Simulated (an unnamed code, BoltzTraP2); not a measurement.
# CdF2: band edges, effective masses and transport

Aim: where do the bands of CdF2 have their extrema, how heavy are electrons and holes, and what Seebeck coefficient follows?

Main program and level: unnamed code; DFT LDA, scalar-relativistic, plane waves, PAW.

### Step 1. Starting point

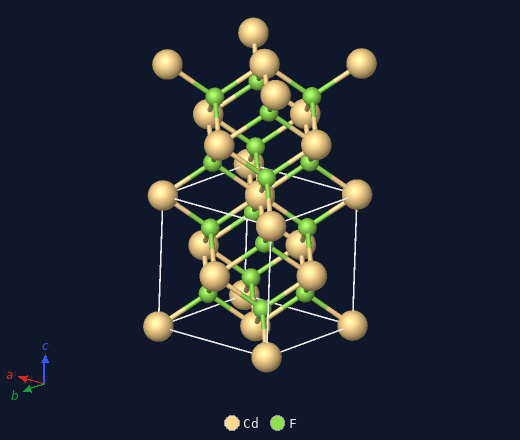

The starting structure, seen from a free direction (cadmium orange, fluorine green). 1×1×2 cells are drawn. This picture shows the conventional cell, with its axes. Some periodic images of atoms are drawn too.

Coordinates:

```cif
data_structure
_symmetry_space_group_name_H-M 'P 1'
_symmetry_Int_Tables_number 1
_cell_length_a 3.8099
_cell_length_b 3.8099
_cell_length_c 3.8099
_cell_angle_alpha 60.000
_cell_angle_beta 60.000
_cell_angle_gamma 60.000
_cell_volume 39.10
loop_
_atom_site_label
_atom_site_type_symbol
_atom_site_fract_x
_atom_site_fract_y
_atom_site_fract_z
_atom_site_occupancy
Cd1 Cd 0.00000 0.00000 0.00000 1
F2 F 0.25000 0.25000 0.25000 1
F3 F 0.75000 0.75000 0.75000 1
```

### Step 2. A first look on a coarse mesh

A cheap first run: it tells metal from semiconductor and sets the mesh and the occupations of what follows.

The input, input.yaml:

```yaml
crystal:
  lattice:
    - [0.0, 2.694, 2.694]
    - [2.694, 0.0, 2.694]
    - [2.694, 2.694, 0.0]
  atoms:
    - { symbol: Cd, position: [0.0, 0.0, 0.0] }
    - { symbol: F, position: [0.25, 0.25, 0.25] }
    - { symbol: F, position: [0.75, 0.75, 0.75] }
kpoints:
  mp_grid: { grid: [6, 6, 6] }
hamiltonian:
  xc: lda
scf:
  occupations: { method: gaussian, width: 0.1 }
output:
  forces: true
  stress: true
  eigenvalues: true
```

Command:

```bash
dft run input.yaml --threads 2 --pin off --max-ram 5120MiB --backend cpu --events-out ev --progress --plain --runs-dir out
```

Numbers of over 12 decimals in the logs are rounded to 6 here.

The program printed:

```text
Engine: dft, aarch64-unknown-linux-gnu
Pseudopotentials: kind: paw
Pseudopotential: Cd, paw, valence charge 20, recommended cutoff 420 eV (normal), Cd.paw
Pseudopotential: F, paw, valence charge 7, recommended cutoff 420 eV (normal), F.paw
Functional definition: SPW92
  exchange = slater_x
  correlation = pw_c
Crystal: 3 atoms, lattice volume = 39.104 Å³
Basis set: ecut = 420 eV, 749 PW (Γ)
Bands: 21, of which v1, the nominal top of the filled ones, is band 17 counted from 1 (16 counted from 0)
Symmetry: 48 space group operations
Space group: Fm-3m (ITA 225), of the structure as read, at distance tolerance 3.4e-5 Å
k-points: 16 of 216
Non-local potential: Cd, projectors of the file, l = 0: 3, l = 1: 2, l = 2: 2, l = 3: 1
Non-local potential: F, projectors of the file, l = 0: 2, l = 1: 2, l = 2: 1
PAW form: soft (Blöchl's): semilocal exchange-correlation on the pseudo side does not see the compensation charge
PAW frozen core: Cd, regenerated for the run's functional, and the local potential with it (the file was generated under x = pbe(κ = 0.804, μ = 0.219515), c = pbe(β = 0.066725))
PAW frozen core: F, regenerated for the run's functional, and the local potential with it (the file was generated under x = pbe(κ = 0.804, μ = 0.219515), c = pbe(β = 0.066725))
PAW one-centre angular grid: Cd, 590 points (default); XC on 64 Gauss nodes
PAW one-centre angular grid: F, 110 points (default); XC on 64 Gauss nodes
Initial density: superposition of atomic densities (neutral atoms: chi_scale 0, normalization atom), corrected by the library's trained network
Initial wavefunctions: pseudopotential atomic-orbital guess
Functional: x = slater, c = lda
SCF iter   1: F=—  HF=-9706.362166 eV  |F-HF|=—  |Δ(HF+E_count)|=         —  Δρ=2.36e-2  dr2=1.56e-1  ethr=1.77e-3  ⟨swp⟩=5.3  Hψ=1324  notcnv=0
preconditioner: auto → none  [insulator: Δε(μ)=2.544 eV  Ē_g=16.023 eV  σ=0.100 eV  W_gap=1.00  n_scr=14 (ndim 8)  ℏωp=30.3 eV  f_vac=0.125  D(μ)=0.00/eV (n_scr^D=0)  ε∞_Penn≈4.6]
SCF iter   2: F=—  HF=-9706.325762 eV  |F-HF|=—  |Δ(HF+E_count)|=   3.64e-2  Δρ=1.28e-2  dr2=3.24e-2  ethr=4.58e-4  ⟨swp⟩=2.0  Hψ=736  notcnv=0
SCF iter   3: F=—  HF=-9706.315740 eV  |F-HF|=—  |Δ(HF+E_count)|=   1.00e-2  Δρ=2.03e-3  dr2=7.79e-4  ethr=9.54e-5  ⟨swp⟩=2.0  Hψ=597  notcnv=0
SCF iter   4: F=—  HF=-9706.315497 eV  |F-HF|=—  |Δ(HF+E_count)|=   2.43e-4  Δρ=8.59e-4  dr2=9.20e-5  ethr=2.29e-6  ⟨swp⟩=1.3  Hψ=394  notcnv=0
SCF iter   5: F=—  HF=-9706.315461 eV  |F-HF|=—  |Δ(HF+E_count)|=   3.56e-5  Δρ=2.80e-5  dr2=1.48e-7  ethr=2.71e-7  ⟨swp⟩=2.0  Hψ=544  notcnv=0
SCF iter   6: F=-9706.315461 eV  HF=-9706.315461 eV  |F-HF|=4.44e-10  |Δ(HF+E_count)|=   6.54e-9  Δρ=4.02e-6  dr2=2.85e-9  ethr=2.94e-10  ⟨swp⟩=4.8  Hψ=1261  notcnv=0
SCF 1 converged in 6 iterations: F = -9706.315461 eV  dr2 = 2.85e-9
  greatest PAW one-centre occupation: 1.000 electrons in one spin orbital (limit 2), on the Cd atom at site 0 (counted from 0), in its partial waves of l = 0
SCF converged after 6 iterations
Free energy (F): -9706.315461 eV
Harris-Foulkes:  -9706.315461 eV  (|F-HF|=4.44e-10)
Internal energy: -9706.315461 eV  (E = F + TS)
E sigma→0 (E₀):  -9706.315461 eV
Fermi energy:    7.399790 eV
--- Per-component energies (eV) ---
  E_band       = -492.583621
  E_kinetic    = 914.310852
  E_local      = -4235.666552  (includes V_loc(G=0)·N_el)
  E_nonlocal   = 195.893384
  E_hartree    = 1867.096780
  E_xc         = -329.682437
  E_vxc        = -420.947264  (∫ρ·V_xc dr)
  E_paw        = -4325.407974  (= ΣΔE_a)
  E_vpaw       = -680.369250  (= ΣTr[D̂ρ^β])
  E_aug_tail   = 0.004046  (compensation charges beyond the density's cutoff)
  E_ewald      = -3793.856633
  E_core_change = 0.993072  (= ΣΔE_core)
  E_smearing   = -0.000000  (= −TS)
  E_closure    = -0.000000  (closes the sum)
  Σ components = -9706.315461   (vs F -9706.315461, Δ=0.00e0)
--- Forces (eV/Å), atoms counted from 1 ---
  atom   1  Cd    -0.00000000     0.00000000     0.00000000
  atom   2  F      0.00000000    -0.00000000     0.00000000
  atom   3  F     -0.00000000     0.00000000     0.00000000
  max |Σ_I F_I| component: 8.10e-18 eV/Å
--- Stress (GPa, compression-positive) ---
       -5.703794       0.000000      -0.000000
       -0.000000      -5.703794      -0.000000
        0.000000      -0.000000      -5.703794
  P = ⅓ Tr σ = -5.7038 GPa (-57.038 kbar)
--- Band table (eV; the first three rows and the last of 16) ---
  k-point 0: bands = [... 13 lower, 4.9861, 5.5244, 5.5244, 5.5244, 8.8109, 18.3132, 18.3132, 18.3132]
  k-point 1: bands = [... 13 lower, 4.8061, 5.2610, 5.5369, 5.5369, 9.8027, 17.1987, 18.7180, 18.7180]
  k-point 2: bands = [... 13 lower, 4.3653, 4.3653, 5.5875, 5.5875, 11.6885, 15.7171, 19.6235, 19.6235]
  k-point 15: bands = [... 13 lower, 3.7447, 5.1423, 5.3924, 5.9800, 13.7955, 16.3736, 17.1542, 18.5078]
```

Run time: 0.46 s. Hardware: 2 threads of Arm Neoverse V2, shared host; peak memory 0.26 GiB; 0.77 s of CPU time.

In the SCF lines HF is the Harris–Foulkes energy and dr2 the Hartree energy of the density residual, in eV; the loop may stop once dr2 is under the threshold and the program's other checks hold. Hψ counts applications of the Hamiltonian.

This step gave:

```
free energy                         : -9706.3155 eV
pressure                            : -5.704 GPa
energy per atom                     : -3235.4385 eV
volume per atom                     : 13.03 Å³
VBM k                               : 0.1667, -0.5, -0.3333
CBM k                               : 0, 0, 0
gap on the ground-state mesh        : 2.831 eV
direct gap on the ground-state mesh : 3.286 eV
```

The cell starts stretched (-5.7 GPa), and the mesh shows a gap of 2.83 eV.

### Step 3. Relaxation

Gaps and masses hang on the geometry, which is therefore relaxed at this level first.

input.yaml, the sections that differ from step 2:

```yaml
kpoints:
  mp_grid: { grid: [8, 8, 8] }
scf:
  occupations: { method: gaussian, width: 0.02 }
output:
  forces: true
  stress: true
  eigenvalues: true
  write_density: true
  write_potential: true
  elf: true
  volumetric_format: npy
relax:
  adjacent_minimum: "off"
  f_tol: 0.005
  max_steps: 80
  cell: { stress_tol: 0.05 }
# crystal, hamiltonian: as in step 2
```

The program printed:

```text
[...]
Crystal: 3 atoms, lattice volume = 39.104 Å³
Basis set: ecut = 420 eV, 749 PW (Γ)
Bands: 21, of which v1, the nominal top of the filled ones, is band 17 counted from 1 (16 counted from 0)
Symmetry: 48 space group operations
[...]
k-points: 29 of 512
[...]
SCF iter   1: F=—  HF=-9706.361971 eV  |F-HF|=—  |Δ(HF+E_count)|=         —  Δρ=2.37e-2  dr2=1.56e-1  ethr=1.77e-3  ⟨swp⟩=5.2  Hψ=2540  notcnv=0
[...]
SCF iter   6: F=-9706.315243 eV  HF=-9706.315243 eV  |F-HF|=4.24e-10  |Δ(HF+E_count)|=   6.16e-9  Δρ=4.00e-6  dr2=2.83e-9  ethr=2.94e-10  ⟨swp⟩=7.7  Hψ=3503  notcnv=0
SCF 1 converged in 6 iterations: F = -9706.315243 eV  dr2 = 2.83e-9
[...]
relax step   1: F+E_penalty+E_count = -9706.31524265 eV  Δ(F+E_penalty+E_count) = +0.000e0 eV  max|allowed force component| = 6.168e-18 eV/Å  Δτ_max = 0.0000 Å  P = -5.701 GPa  Ω = 39.104 Å³  (6 SCF iters, dr2 threshold 1.00e-7 eV, accepted)
Crystal: 3 atoms, lattice volume = 37.230 Å³
Basis set: ecut = 420 eV, 725 PW (Γ)
[...]
iter 1 solved again at ethr=5.84e-5 eV; its pass at ethr=3.10e-3 eV (dr2=1.99e-2 eV) is discarded
[...]
SCF iter   6: F=-9706.359724 eV  HF=-9706.359724 eV  |F-HF|=7.11e-10  |Δ(HF+E_count)|=   1.92e-7  Δρ=2.76e-6  dr2=1.13e-9  ethr=8.82e-10  ⟨swp⟩=8.1  Hψ=3785  notcnv=0
SCF 2 converged in 6 iterations: F = -9706.359724 eV  dr2 = 1.13e-9
relax step   2: F+E_penalty+E_count = -9706.35972437 eV  Δ(F+E_penalty+E_count) = -4.448e-2 eV  max|allowed force component| = 2.467e-17 eV/Å  Δτ_max = 0.0000 Å  P = +0.199 GPa  Ω = 37.230 Å³  energy of the carried Pulay correction = +1.083e-2 eV  (6 SCF iters, dr2 threshold 3.00e-7 eV, accepted)
Crystal: 3 atoms, lattice volume = 37.290 Å³
[...]
SCF iter   4: F=-9706.359402 eV  HF=-9706.359402 eV  |F-HF|=3.96e-8  |Δ(HF+E_count)|=   1.93e-7  Δρ=1.62e-5  dr2=5.64e-8  ethr=2.91e-10  ⟨swp⟩=8.7  Hψ=3769  notcnv=0
SCF 3 converged in 4 iterations: F = -9706.359402 eV  dr2 = 5.64e-8
relax step   3: F+E_penalty+E_count = -9706.35940217 eV  Δ(F+E_penalty+E_count) = +3.222e-4 eV  max|allowed force component| = 2.544e-17 eV/Å  Δτ_max = 0.0000 Å  P = -0.015 GPa  Ω = 37.290 Å³  energy of the carried Pulay correction = +1.048e-2 eV  (4 SCF iters, dr2 threshold 9.90e-8 eV, accepted)
[...]
relax step   4: F+E_penalty+E_count = -9706.35128903 eV  Δ(F+E_penalty+E_count) = +8.113e-3 eV  max|allowed force component| = 2.390e-17 eV/Å  Δτ_max = 0.0000 Å  P = -0.425 GPa  Ω = 37.290 Å³  stress off target by 4.25e-1 GPa  SCF on the basis re-selected at this cell (its energy is not comparable with the rows above)  (6 SCF iters)
[...]
relax step   5: F+E_penalty+E_count = -9706.35214994 eV  Δ(F+E_penalty+E_count) = -8.609e-4 eV  max|allowed force component| = 3.624e-17 eV/Å  Δτ_max = 0.0000 Å  P = -0.002 GPa  Ω = 37.170 Å³  energy of the carried Pulay correction = +7.012e-4 eV  (4 SCF iters, dr2 threshold 3.00e-7 eV, accepted)
[...]
SCF iter   5: F=-9706.351530 eV  HF=-9706.351530 eV  |F-HF|=1.09e-11  |Δ(HF+E_count)|=  3.46e-11  Δρ=2.51e-7  dr2=1.12e-11  ethr=1.00e-12  ⟨swp⟩=5.2  Hψ=2515  notcnv=0
SCF 6 converged in 5 iterations: F = -9706.351530 eV  dr2 = 1.12e-11
relax step   6: F+E_penalty+E_count = -9706.35152985 eV  Δ(F+E_penalty+E_count) = +6.201e-4 eV  max|allowed force component| = 2.853e-17 eV/Å  Δτ_max = 0.0000 Å  P = -0.019 GPa  Ω = 37.170 Å³  stress off target by 1.88e-2 GPa  SCF on the basis re-selected at this cell (its energy is not comparable with the rows above)  (5 SCF iters)
[...]
SCF converged after 5 iterations
Free energy (F): -9706.351530 eV
[...]
Internal energy: -9706.351530 eV  (E = F + TS)
E sigma→0 (E₀):  -9706.351530 eV
Fermi energy:    8.303602 eV
[...]
--- Stress (GPa, compression-positive) ---
       -0.018791      -0.000000      -0.000000
       -0.000000      -0.018791      -0.000000
       -0.000000      -0.000000      -0.018791
  P = ⅓ Tr σ = -0.0188 GPa (-0.188 kbar)
--- Band table (eV; the first three rows and the last of 29) ---
  k-point 0: bands = [... 13 lower, 5.6528, 6.4014, 6.4014, 6.4014, 9.7995, 19.3443, 19.3443, 19.3443]
  k-point 1: bands = [... 13 lower, 5.5594, 6.2474, 6.3925, 6.3925, 10.4138, 18.6173, 19.6008, 19.6008]
  k-point 2: bands = [... 13 lower, 5.2677, 5.6388, 6.4064, 6.4064, 11.7805, 17.4400, 20.2690, 20.2690]
  k-point 28: bands = [... 13 lower, 5.1432, 5.1432, 6.0624, 6.8075, 15.0435, 18.0033, 18.5595, 18.5595]
--- Relaxed structure (4 steps of the walk, 4 accepted, 2 SCFs on fresh bases) ---
  F+E_penalty+E_count = -9706.35152985 eV   max|allowed force component| = 2.853e-17 eV/Å   (the final SCF, on the basis selected at the relaxed cell)
  cell:  # Å, volume = 37.1699 Å³
    - [0, 2.648828, 2.648828]
    - [2.648828, 0, 2.648828]
    - [2.648828, 2.648828, 0]
  atoms:
    - { symbol: Cd, position: [0, 0, 0] }
    - { symbol: F, position: [0.25, 0.25, 0.25] }
    - { symbol: F, position: [0.75, 0.75, 0.75] }
```

It took 4 s on 2 threads; peak memory 0.3 GiB.

Step by step:

```csv
step,energy less that of the first step (eV),largest force component (eV/Å),pressure (GPa),volume (Å³)
1,0.0000,0.0000,-5.70,39.10
2,-0.0445,0.0000,0.20,37.23
3,-0.0442,0.0000,-0.01,37.29
4*,-0.0360,0.0000,-0.43,37.29
5,-0.0369,0.0000,0.00,37.17
6*,-0.0363,0.0000,-0.02,37.17
```

Relaxation steps marked * repeat the geometry before them on a plane-wave basis chosen anew for their cell, so energy and pressure can jump there.

The run keeps the 48 symmetry operations that it works with, so distortions that break them were not tested.

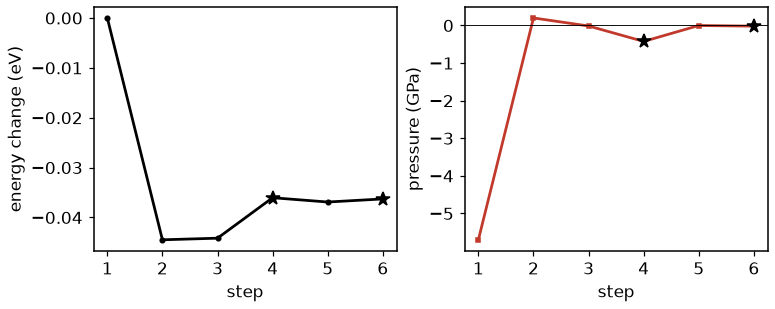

Energy and pressure along the relaxation. Stars mark steps on a basis chosen anew.

```csv
"conventional cell, symmetrised",before,after,change
a (Å),5.388,5.298,-1.7 %
b (Å),5.388,5.298,-1.7 %
c (Å),5.388,5.298,-1.7 %
volume (Å³/atom),13.03,12.39,-4.9 %
```

The relaxed structure:

```xyz
3
Lattice="0.0000 2.6488 2.6488 2.6488 0.0000 2.6488 2.6488 2.6488 0.0000" Properties=species:S:1:pos:R:3 pbc="T T T"
Cd    0.0000    0.0000    0.0000
F     1.3244    1.3244    1.3244
F     3.9732    3.9732    3.9732
```

Numbers from this step:

- free energy: -9706.3515 eV
- pressure: -0.01879 GPa
- energy per atom: -3235.4505 eV
- volume per atom: 12.39 Å³
- VBM k: 0.25, -0.5, -0.25
- gap on the ground-state mesh: 2.992 eV
- direct gap on the ground-state mesh: 3.398 eV

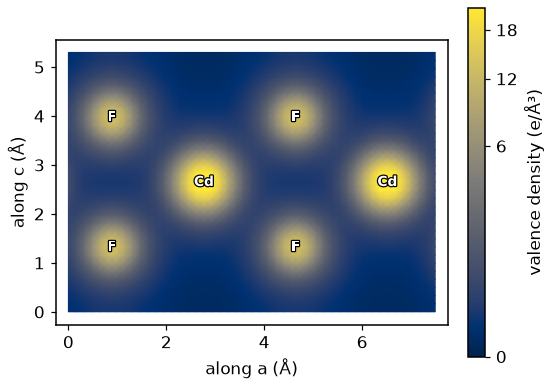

Valence density in the ac plane of a cell with a along [110], b along [-110] and c along [001] of the cube at fractional y = 0.000, with atoms of Cd and F within 0.2 Å of it. It is the smooth field of the valence electrons, not physical close to the nuclei. The map starts off the cell's origin, so that atoms lie inside it. The colour scale is stretched toward low values.

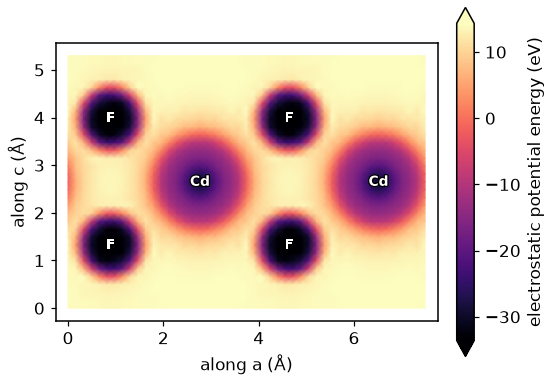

Electrostatic potential energy in the ac plane of a cell with a along [110], b along [-110] and c along [001] of the cube at fractional y = 0.000, with atoms of Cd and F within 0.2 Å of it. With pseudopotentials it is smooth inside the atoms' cores, unlike the true potential. The map starts off the cell's origin, so that atoms lie inside it.

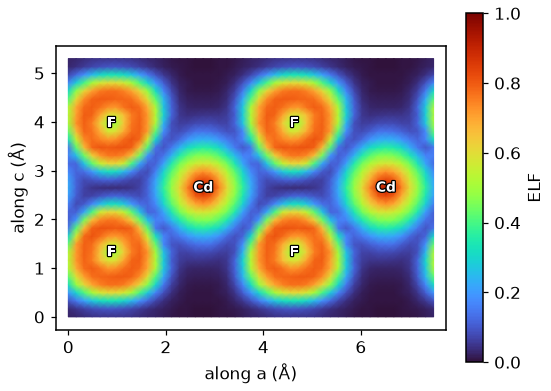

ELF in the ac plane of a cell with a along [110], b along [-110] and c along [001] of the cube at fractional y = 0.000, with atoms of Cd and F within 0.2 Å of it. It is the smooth field of the valence electrons, not physical close to the nuclei. The map starts off the cell's origin, so that atoms lie inside it.

The cell shrank by 4.9 % in volume.

### Step 4. Tighter thresholds

The runs that follow take small differences, which need a base closer to rest than an ordinary relaxation gives.

The input, input.yaml:

```yaml
crystal:
  lattice:
    - [0.0, 2.6488276257, 2.6488276257]
    - [2.6488276257, 0.0, 2.6488276257]
    - [2.6488276257, 2.6488276257, 0.0]
  atoms:
    - { symbol: Cd, position: [0.0, 0.0, 0.0] }
    - { symbol: F, position: [0.25, 0.25, 0.25] }
    - { symbol: F, position: [0.75, 0.75, 0.75] }
kpoints:
  mp_grid: { grid: [8, 8, 8] }
hamiltonian:
  xc: lda
scf:
  occupations: { method: fixed }
output:
  forces: true
  stress: true
  eigenvalues: true
relax:
  adjacent_minimum: "off"
  f_tol: 0.001
  max_steps: 60
  cell: { stress_tol: 0.01 }
```

The program printed:

```text
[...]
Crystal: 3 atoms, lattice volume = 37.170 Å³
Basis set: ecut = 420 eV, 725 PW (Γ)
Bands: 21, of which v1, the nominal top of the filled ones, is band 17 counted from 1 (16 counted from 0)
Symmetry: 48 space group operations
[...]
k-points: 29 of 512
[...]
k-point 28: bands = [... 13 lower, 5.1451, 5.1451, 6.0643, 6.8097, 15.0468, 18.0058, 18.5627, 18.5627]
--- Relaxed structure (2 steps of the walk, 2 accepted, 1 SCFs on fresh bases) ---
[...]
cell:  # Å, volume = 37.1649 Å³
    - [0, 2.648710, 2.648710]
    - [2.648710, 0, 2.648710]
    - [2.648710, 2.648710, 0]
  atoms:
    - { symbol: Cd, position: [0, 0, 0] }
    - { symbol: F, position: [0.25, 0.25, 0.25] }
    - { symbol: F, position: [0.750000, 0.750000, 0.750000] }
[key lines of the parts left out:]
SCF converged after 4 iterations
Free energy (F): -9706.351559 eV
Fermi energy:    6.809698 eV
P = ⅓ Tr σ = -0.0018 GPa (-0.018 kbar)
```

Run time: 1.8 s. Hardware: 2 threads; peak memory 0.29 GiB.

Little changed from the start: no atom moved by 0.005 Å and no cell edge by 0.1 %.

This step gave:

```yaml
free_energy: -9706.3516 eV
pressure: -0.001828 GPa
```

(Part 1 of 3 ends here.)

[Launcher and loader lines and one remark on files are left out of these logs.]

[Logs are printed without paths, hosts, clocks, repeated set-up lines and the standing remarks that a program may print on its own settings, such as how far it seeks lower states.]

[Hosts, paths, dates, database ids (printed as entryN), source tags and the programs' standing remarks are cut or masked in the printed files.]
